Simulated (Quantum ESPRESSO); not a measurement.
## Relaxation of cell and atoms, with input and output: In (part 1 of 2)

In (P6₃/mmc, 2 atoms in the cell), computed with Kohn-Sham DFT of a periodic cell, PBEsol, GBRV 1.5 PBEsol, no spin polarisation (Quantum ESPRESSO 7.5).

The structure derives from a Materials Project entry.

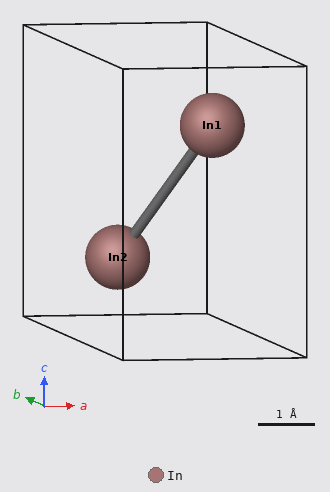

*The input geometry (ball-and-stick view of the cell of the calculation, seen at an oblique angle; atoms are numbered from 1 in the order of the input). An atom can appear more than once, as a periodic image.*

Near neighbours in the periodic cell (some may lie outside the picture): In has 12 In at 3.34 to 3.36 Å.

The input
```
&CONTROL
  calculation = 'vc-relax'
  prefix = 'pwscf'
  outdir = './tmp'
  pseudo_dir = './pseudo'
  tprnfor = .true.
  tstress = .true.
  disk_io = 'low'
  nstep = 40
  forc_conv_thr = 0.0004
  etot_conv_thr = 1d-05
/
&SYSTEM
  ibrav = 0
  celldm(1) = 8
  nat = 2
  ntyp = 1
  ecutwfc = 56
  ecutrho = 448
  nbnd = 20
  occupations = 'smearing'
  smearing = 'fd'
  degauss = 0.00367493
/
&ELECTRONS
  conv_thr = 4d-10
  electron_maxstep = 120
  mixing_beta = 0.5
/
&IONS
  ion_dynamics = 'bfgs'
/
&CELL
  cell_dynamics = 'bfgs'
  press = 0
  press_conv_thr = 0.3
/
ATOMIC_SPECIES
In   114.8180 in_pbesol_v1.4.uspp.F.UPF
CELL_PARAMETERS alat
  0.7878940913546   0.0000000000000   0.0000000000000
 -0.3939470456773   0.6823362986170   0.0000000000000
  0.0000000000000   0.0000000000000   1.3013464125276
ATOMIC_POSITIONS crystal
In     0.6666666667    0.3333333333    0.7500000000
In     0.3333333333    0.6666666667    0.2500000000
K_POINTS automatic
9 9 5 0 0 0
```

Hardware: 2 threads of Arm Neoverse V1, 24 GiB of memory available, shared host.

Launch command:
```bash
OMP_NUM_THREADS=1 mpirun -n 2 pw.x -nk 2 -in pw.in > pw.out
```

Log
```
This program is part of the open-source Quantum ESPRESSO suite
     for quantum simulation of materials; please cite
         "P. Giannozzi et al., J. Phys.:Condens. Matter 21 395502 (2009);
         "P. Giannozzi et al., J. Phys.:Condens. Matter 29 465901 (2017);
         "P. Giannozzi et al., J. Chem. Phys. 152 154105 (2020);
          URL
     in publications or presentations arising from this work. More details at

     Message from routine setup:
     using ibrav=0 with symmetry is DISCOURAGED, use correct ibrav instead

     K-points division:     npool     =       2
     Subspace diagonalization in iterative solution of the eigenvalue problem:
     a serial algorithm will be used

     G-vector sticks info
     --------------------
     sticks:   dense  smooth     PW     G-vecs:    dense   smooth      PW
     Sum        1237     613    187                57215    20113    3369

     Using Slab Decomposition

     bravais-lattice index     =            0
     lattice parameter (alat)  =       8.0000  a.u.
     unit-cell volume          =     358.2030 (a.u.)^3
     number of atoms/cell      =            2
     number of atomic types    =            1
     number of electrons       =        26.00
     number of Kohn-Sham states=           20
     kinetic-energy cutoff     =      56.0000  Ry
     charge density cutoff     =     448.0000  Ry
     scf convergence threshold =      4.0E-10
     mixing beta               =       0.5000
     number of iterations used =            8  plain     mixing
     energy convergence thresh.=      1.0E-05
     force convergence thresh. =      4.0E-04
     press convergence thresh. =      3.0E-01
     Exchange-correlation= SLA  PW   PSX  PSC
                           (   1   4  10   8   0   0   0)
     nstep                     =           40

     celldm(1)=   8.000000  celldm(2)=   0.000000  celldm(3)=   0.000000
     celldm(4)=   0.000000  celldm(5)=   0.000000  celldm(6)=   0.000000

     crystal axes: (cart. coord. in units of alat)
               a(1) = (   0.787894   0.000000   0.000000 )
               a(2) = (  -0.393947   0.682336   0.000000 )
               a(3) = (   0.000000   0.000000   1.301346 )

     reciprocal axes: (cart. coord. in units 2 pi/alat)
               b(1) = (  1.269206  0.732776 -0.000000 )
               b(2) = (  0.000000  1.465553  0.000000 )
               b(3) = (  0.000000 -0.000000  0.768435 )

     PseudoPot. # 1 for In read from file:
     in_pbesol_v1.4.uspp.F.UPF
     Pseudo is Ultrasoft + core correction, Zval = 13.0
     Generated by new atomic code, or converted to UPF format
     Using radial grid of  889 points,  6 beta functions with:
                l(1) =   0
                l(2) =   0
                l(3) =   1
                l(4) =   1
                l(5) =   2
                l(6) =   2
     Q(r) pseudized with  6 coefficients,  rinner =    1.400   1.400   1.400
                                                       1.400   1.400

     atomic species   valence    mass     pseudopotential
     In               13.00   114.81800     In( 1.00)

     24 Sym. Ops., with inversion, found (12 have fractional translation)

   Cartesian axes

     site n.     atom                  positions (alat units)
         1        In     tau(   1) = (   0.3939470   0.2274454   0.9760098  )
         2        In     tau(   2) = (  -0.0000000   0.4548909   0.3253366  )

     number of k points=    36  Fermi-Dirac smearing, width (Ry)=  0.0037
                       cart. coord. in units 2pi/alat
        k(    1) = (   0.0000000   0.0000000   0.0000000), wk =   0.0049383
        k(    2) = (   0.0000000   0.0000000   0.1536870), wk =   0.0098765
        k(    3) = (   0.0000000   0.0000000   0.3073740), wk =   0.0098765
        k(    4) = (   0.0000000   0.1628392   0.0000000), wk =   0.0296296
        k(    5) = (   0.0000000   0.1628392   0.1536870), wk =   0.0592593
        k(    6) = (   0.0000000   0.1628392   0.3073740), wk =   0.0592593
        k(    7) = (   0.0000000   0.3256784   0.0000000), wk =   0.0296296
        k(    8) = (   0.0000000   0.3256784   0.1536870), wk =   0.0592593
        k(    9) = (   0.0000000   0.3256784   0.3073740), wk =   0.0592593
        k(   10) = (   0.0000000   0.4885177   0.0000000), wk =   0.0296296
        k(   11) = (   0.0000000   0.4885177   0.1536870), wk =   0.0592593
        k(   12) = (   0.0000000   0.4885177   0.3073740), wk =   0.0592593
        k(   13) = (   0.0000000   0.6513569   0.0000000), wk =   0.0296296
        k(   14) = (   0.0000000   0.6513569   0.1536870), wk =   0.0592593
        k(   15) = (   0.0000000   0.6513569   0.3073740), wk =   0.0592593
        k(   16) = (   0.1410229   0.2442588   0.0000000), wk =   0.0296296
        k(   17) = (   0.1410229   0.2442588   0.1536870), wk =   0.0592593
        k(   18) = (   0.1410229   0.2442588   0.3073740), wk =   0.0592593
        k(   19) = (   0.1410229   0.4070981   0.0000000), wk =   0.0592593
        k(   20) = (   0.1410229   0.4070981   0.1536870), wk =   0.1185185
        k(   21) = (   0.1410229   0.4070981   0.3073740), wk =   0.1185185
        k(   22) = (   0.1410229   0.5699373   0.0000000), wk =   0.0592593
        k(   23) = (   0.1410229   0.5699373   0.1536870), wk =   0.1185185
        k(   24) = (   0.1410229   0.5699373   0.3073740), wk =   0.1185185
        k(   25) = (   0.1410229   0.7327765   0.0000000), wk =   0.0296296
        k(   26) = (   0.1410229   0.7327765   0.1536870), wk =   0.0592593
        k(   27) = (   0.1410229   0.7327765   0.3073740), wk =   0.0592593
        k(   28) = (   0.2820458   0.4885177   0.0000000), wk =   0.0296296
        k(   29) = (   0.2820458   0.4885177   0.1536870), wk =   0.0592593
        k(   30) = (   0.2820458   0.4885177   0.3073740), wk =   0.0592593
        k(   31) = (   0.2820458   0.6513569   0.0000000), wk =   0.0592593
        k(   32) = (   0.2820458   0.6513569   0.1536870), wk =   0.1185185
        k(   33) = (   0.2820458   0.6513569   0.3073740), wk =   0.1185185
        k(   34) = (   0.4230687   0.7327765   0.0000000), wk =   0.0098765
        k(   35) = (   0.4230687   0.7327765   0.1536870), wk =   0.0197531
        k(   36) = (   0.4230687   0.7327765   0.3073740), wk =   0.0197531

     Dense  grid:    57215 G-vectors     FFT dimensions: (  45,  45,  72)

     Smooth grid:    20113 G-vectors     FFT dimensions: (  32,  32,  50)

     Initial potential from superposition of free atoms

     starting charge      23.0000, renormalised to      26.0000
     Starting wfcs are   18 randomized atomic wfcs +    2 random wfcs

     Self-consistent Calculation

     iteration #  1     ecut=    56.00 Ry     beta= 0.50
     Davidson diagonalization with overlap
     ethr =  1.00E-02,  avg # of iterations =  5.7

     total energy              =    -263.50645660 Ry
     estimated scf accuracy    <       8.57238926 Ry

     iteration #  2     ecut=    56.00 Ry     beta= 0.50
     Davidson diagonalization with overlap
     ethr =  1.00E-02,  avg # of iterations =  2.0

     total energy              =    -266.31431756 Ry
     estimated scf accuracy    <       0.44483742 Ry

     iteration #  3     ecut=    56.00 Ry     beta= 0.50
     Davidson diagonalization with overlap
     ethr =  1.71E-03,  avg # of iterations =  2.0

     total energy              =    -266.36769762 Ry
     estimated scf accuracy    <       0.01828987 Ry

     iteration #  4     ecut=    56.00 Ry     beta= 0.50
     Davidson diagonalization with overlap
     ethr =  7.03E-05,  avg # of iterations =  3.5

     total energy              =    -266.37196216 Ry
     estimated scf accuracy    <       0.00285757 Ry

     iteration #  5     ecut=    56.00 Ry     beta= 0.50
     Davidson diagonalization with overlap
     ethr =  1.10E-05,  avg # of iterations =  4.4

     total energy              =    -266.37269412 Ry
     estimated scf accuracy    <       0.00000523 Ry

     iteration #  6     ecut=    56.00 Ry     beta= 0.50
     Davidson diagonalization with overlap
     ethr =  2.01E-08,  avg # of iterations =  4.4

     total energy              =    -266.37270368 Ry
     estimated scf accuracy    <       0.00000056 Ry

     iteration #  7     ecut=    56.00 Ry     beta= 0.50
     Davidson diagonalization with overlap
     ethr =  2.15E-09,  avg # of iterations =  2.0

     total energy              =    -266.37270380 Ry
     estimated scf accuracy    <       0.00000010 Ry

     iteration #  8     ecut=    56.00 Ry     beta= 0.50
     Davidson diagonalization with overlap
     ethr =  3.95E-10,  avg # of iterations =  2.0

     total energy              =    -266.37270382 Ry
     estimated scf accuracy    <          3.0E-09 Ry

     iteration #  9     ecut=    56.00 Ry     beta= 0.50
     Davidson diagonalization with overlap
     ethr =  1.14E-11,  avg # of iterations =  2.3

     End of self-consistent calculation

          k = 0.0000 0.0000 0.0000 (  2551 PWs)   bands (ev):

    -4.7147  -4.6578  -4.6312  -4.6312  -4.6043  -4.6043  -4.5307  -4.5307
    -4.3513  -4.3513   0.4123   5.4329   6.5173  18.2205  18.2205  20.0440
    20.0440  20.1141  20.7110  21.2148

          k = 0.0000 0.0000 0.1537 (  2545 PWs)   bands (ev):

    -4.7064  -4.6598  -4.6420  -4.6420  -4.6140  -4.6140  -4.5002  -4.5002
    -4.3613  -4.3613   0.6262   3.9029   8.4685  17.7331  18.4013  18.4013
    19.9354  19.9354  20.7839  21.1714

          k = 0.0000 0.0000 0.3074 (  2520 PWs)   bands (ev):

    -4.6871  -4.6689  -4.6472  -4.6472  -4.6341  -4.6341  -4.4433  -4.4433
    -4.3926  -4.3926   1.2758   2.3722  11.2522  14.3917  18.8962  18.8962
    19.5189  19.5189  20.8980  21.0502

          k = 0.0000 0.1628 0.0000 (  2545 PWs)   bands (ev):

    -4.7063  -4.6623  -4.6147  -4.5969  -4.5952  -4.5717  -4.5498  -4.5440
    -4.3782  -4.3470   0.6522   5.6351   6.7969  15.8126  17.1214  18.8114
    20.0351  20.5522  20.6038  21.9218

          k = 0.0000 0.1628 0.1537 (  2558 PWs)   bands (ev):

    -4.7010  -4.6573  -4.6373  -4.6125  -4.6100  -4.5817  -4.5095  -4.5073
    -4.3859  -4.3585   0.8672   4.1399   8.7080  16.0153  17.3357  17.8550
    18.5604  19.7948  20.0153  21.3691

          k = 0.0000 0.1628 0.3074 (  2542 PWs)   bands (ev):

    -4.6874  -4.6673  -4.6440  -4.6284  -4.6174  -4.6028  -4.4541  -4.4470
    -4.4109  -4.3931   1.5189   2.6154  11.4690  14.5765  16.6213  17.5630
    17.9591  18.9207  19.8444  20.4666

          k = 0.0000 0.3257 0.0000 (  2563 PWs)   bands (ev):

    -4.7481  -4.6411  -4.6045  -4.6012  -4.5749  -4.5183  -4.5094  -4.4877
    -4.4369  -4.3391   1.3812   6.2558   7.6081  12.4827  15.6772  16.6664
    18.1182  18.6109  19.8601  21.2617

          k = 0.0000 0.3257 0.1537 (  2554 PWs)   bands (ev):

    -4.7405  -4.6511  -4.6462  -4.5792  -4.5710  -4.5024  -4.4986  -4.4891
    -4.4264  -4.3533   1.5980   4.8500   9.4037  12.7099  15.6129  15.9150
    17.9175  18.7566  19.0222  20.6903

          k = 0.0000 0.3257 0.3074 (  2545 PWs)   bands (ev):

    -4.7222  -4.6913  -4.6394  -4.6074  -4.5537  -4.5252  -4.4542  -4.4427
    -4.4248  -4.3917   2.2524   3.3459  12.0141  13.4099  14.1839  15.3677
    16.6100  17.7002  18.8999  19.6177

          k = 0.0000 0.4885 0.0000 (  2541 PWs)   bands (ev):

    -4.8041  -4.6759  -4.6674  -4.6067  -4.5400  -4.4894  -4.4247  -4.4090
    -4.3882  -4.3333   2.6109   7.2868   8.8731   9.4742  13.7874  14.5942
    15.5110  17.8260  18.8134  20.5248

          k = 0.0000 0.4885 0.1537 (  2538 PWs)   bands (ev):

    -4.7921  -4.6982  -4.6770  -4.5849  -4.5577  -4.4881  -4.4096  -4.3985
    -4.3852  -4.3458   2.8280   6.0268   9.4680  10.7192  12.6850  14.8430
    16.6254  18.0134  18.0360  19.8106

          k = 0.0000 0.4885 0.3074 (  2539 PWs)   bands (ev):

    -4.7630  -4.7207  -4.6879  -4.6349  -4.5277  -4.4578  -4.4144  -4.3878
    -4.3726  -4.3682   3.4804   4.5626  10.1493  11.1925  13.3706  15.5659
    16.0294  16.6869  18.3118  19.0132

          k = 0.0000 0.6514 0.0000 (  2541 PWs)   bands (ev):

    -4.8400  -4.7255  -4.6889  -4.6262  -4.5179  -4.5001  -4.3637  -4.3433
    -4.3309  -4.3208   4.3123   6.6045   9.1109  10.3774  11.1972  13.3116
    14.0204  17.4958  18.2133  20.0586

          k = 0.0000 0.6514 0.1537 (  2531 PWs)   bands (ev):

    -4.8243  -4.7444  -4.6950  -4.6000  -4.5813  -4.4555  -4.3689  -4.3343
    -4.3331  -4.3200   4.5260   6.7911   7.7971   9.9981  12.2266  14.2737
    14.6232  17.4476  17.6445  19.4337

          k = 0.0000 0.6514 0.3074 (  2524 PWs)   bands (ev):

    -4.7842  -4.7410  -4.7294  -4.6760  -4.5303  -4.4421  -4.3743  -4.3300
    -4.3245  -4.3240   5.1660   6.2101   7.5766   8.6229  14.6463  15.0072
    16.1285  16.1354  18.0983  18.6762

          k = 0.1410 0.2443 0.0000 (  2543 PWs)   bands (ev):

    -4.6938  -4.6851  -4.5909  -4.5794  -4.5788  -4.5745  -4.5154  -4.5148
    -4.4170  -4.3437   1.1371   6.0470   7.3425  13.9452  14.6765  18.4525
    18.9611  19.0767  20.5046  20.7678

          k = 0.1410 0.2443 0.1537 (  2553 PWs)   bands (ev):

    -4.6959  -4.6751  -4.6336  -4.5992  -4.5676  -4.5452  -4.5104  -4.4917
    -4.4124  -4.3587   1.3535   4.6135   9.1781  14.1616  14.8731  17.1029
    17.9457  18.3131  20.4910  21.2481

          k = 0.1410 0.2443 0.3074 (  2542 PWs)   bands (ev):

    -4.6926  -4.6759  -4.6461  -4.6196  -4.5636  -4.5571  -4.4717  -4.4506
    -4.4099  -4.3965   2.0074   3.1024  11.8759  14.7872  14.8161  15.3251
    16.2965  16.6814  20.7832  21.1413

          k = 0.1410 0.4071 0.0000 (  2542 PWs)   bands (ev):

    -4.7425  -4.6539  -4.6472  -4.6020  -4.5760  -4.5027  -4.4666  -4.4415
    -4.4077  -4.3413   2.1181   6.8858   8.3839  11.0384  13.1550  15.6362
    16.8251  17.6603  19.2928  20.0507

          k = 0.1410 0.4071 0.1537 (  2542 PWs)   bands (ev):

    -4.7363  -4.6713  -4.6510  -4.5956  -4.5709  -4.5028  -4.4782  -4.4304
    -4.3839  -4.3591   2.3354   5.5584  10.0117  11.3382  13.2962  14.4666
    16.5195  17.8695  20.1143  20.2703

          k = 0.1410 0.4071 0.3074 (  2536 PWs)   bands (ev):

    -4.7230  -4.6949  -4.6545  -4.6129  -4.5340  -4.5003  -4.4852  -4.4326
    -4.3774  -4.3620   2.9895   4.0770  11.6289  12.6633  13.0124  14.2217
    15.1789  16.0592  20.5486  21.1503

          k = 0.1410 0.5699 0.0000 (  2539 PWs)   bands (ev):

    -4.7881  -4.7122  -4.6530  -4.6181  -4.5262  -4.5085  -4.4213  -4.3787
    -4.3399  -4.3361   3.5914   7.6914   8.7450   9.8148  12.0893  13.1009
    14.4198  16.8765  18.5827  19.5529

          k = 0.1410 0.5699 0.1537 (  2531 PWs)   bands (ev):

    -4.7763  -4.7191  -4.6590  -4.6142  -4.5670  -4.4794  -4.3951  -4.3887
    -4.3582  -4.3245   3.8078   6.9210   8.3772  11.1888  11.6746  12.9140
    15.5304  16.1131  19.6419  19.7073

          k = 0.1410 0.5699 0.3074 (  2528 PWs)   bands (ev):

    -4.7493  -4.7158  -4.6910  -4.6475  -4.5433  -4.4575  -4.4230  -4.3916
    -4.3438  -4.3182   4.4561   5.5242   8.9598  10.0016  13.2144  14.0833
    14.6615  16.6558  19.7363  20.1833

          k = 0.1410 0.7328 0.0000 (  2520 PWs)   bands (ev):

    -4.8057  -4.7381  -4.6587  -4.6224  -4.5258  -4.4979  -4.3939  -4.3396
    -4.3303  -4.3300   5.2226   5.9469  10.0270  10.3963  10.9904  12.3880
    12.9063  16.6028  18.3553  19.3814

          k = 0.1410 0.7328 0.1537 (  2525 PWs)   bands (ev):

    -4.7907  -4.7442  -4.6625  -4.6151  -4.5860  -4.4504  -4.3809  -4.3606
    -4.3318  -4.3204   5.4267   6.1733   8.5991   9.3917  12.2021  13.2101
    14.1213  15.6328  19.4429  19.5311

          k = 0.1410 0.7328 0.3074 (  2526 PWs)   bands (ev):

    -4.7525  -4.7373  -4.6959  -4.6741  -4.5497  -4.4557  -4.3731  -4.3500
    -4.3351  -4.3194   6.0377   6.7370   7.2651   8.0114  13.0141  14.0587
    15.4779  16.2652  19.6696  19.9582

          k = 0.2820 0.4885 0.0000 (  2527 PWs)   bands (ev):

    -4.7053  -4.6845  -4.6763  -4.6150  -4.5260  -4.5002  -4.4790  -4.4240
    -4.3497  -4.3350   3.3461   7.8456   9.6093   9.8605  10.5690  14.4614
    14.9824  15.3988  17.2588  22.6927

          k = 0.2820 0.4885 0.1537 (  2532 PWs)   bands (ev):

    -4.7131  -4.6762  -4.6478  -4.6397  -4.5530  -4.4959  -4.4682  -4.4000
    -4.3779  -4.3229   3.5632   6.7143   9.7177  10.7681  11.4326  13.0578
    14.0644  16.9166  18.5559  21.4139

          k = 0.2820 0.4885 0.3074 (  2528 PWs)   bands (ev):

    -4.7138  -4.6970  -4.6402  -4.5991  -4.5606  -4.4881  -4.4821  -4.4568
    -4.3416  -4.3152   4.2138   5.2864  10.3485  11.1113  11.8793  12.4729
    14.2681  16.7484  20.8142  20.8494

          k = 0.2820 0.6514 0.0000 (  2519 PWs)   bands (ev):

    -4.7456  -4.7013  -4.6075  -4.6064  -4.5353  -4.5041  -4.4558  -4.3979
    -4.3554  -4.3309   5.0136   7.1888   9.3747  10.2497  11.1204  12.1305
    13.5748  14.2397  16.4370  22.6607

          k = 0.2820 0.6514 0.1537 (  2522 PWs)   bands (ev):

    -4.7277  -4.6941  -4.6420  -4.6009  -4.5680  -4.4757  -4.4281  -4.3940
    -4.3880  -4.3227   5.2275   7.3393   8.5622   9.9076  10.8395  12.7278
    13.3754  15.2442  17.7129  22.6512

          k = 0.2820 0.6514 0.3074 (  2528 PWs)   bands (ev):

    -4.7127  -4.6986  -4.6271  -4.6109  -4.5746  -4.4821  -4.4441  -4.4254
    -4.3479  -4.3194   5.8630   6.8623   8.2759   9.2496  10.7062  11.7008
    15.5188  16.9477  19.5634  20.6372

          k = 0.4231 0.7328 0.0000 (  2514 PWs)   bands (ev):

    -4.7591  -4.5987  -4.5987  -4.5729  -4.5729  -4.5371  -4.4652  -4.3790
    -4.3790  -4.3631   6.5541   6.5541   8.1085  11.7418  11.7418  12.1288
    12.5431  12.5431  15.4724  24.7415
```

Run time: the PBEsol cell relaxation behind this (2 atoms in its input) took 2.1 min (wall time) on 2 MPI ranks of Arm Neoverse V1. The machine was shared with other jobs, which can slow a run.
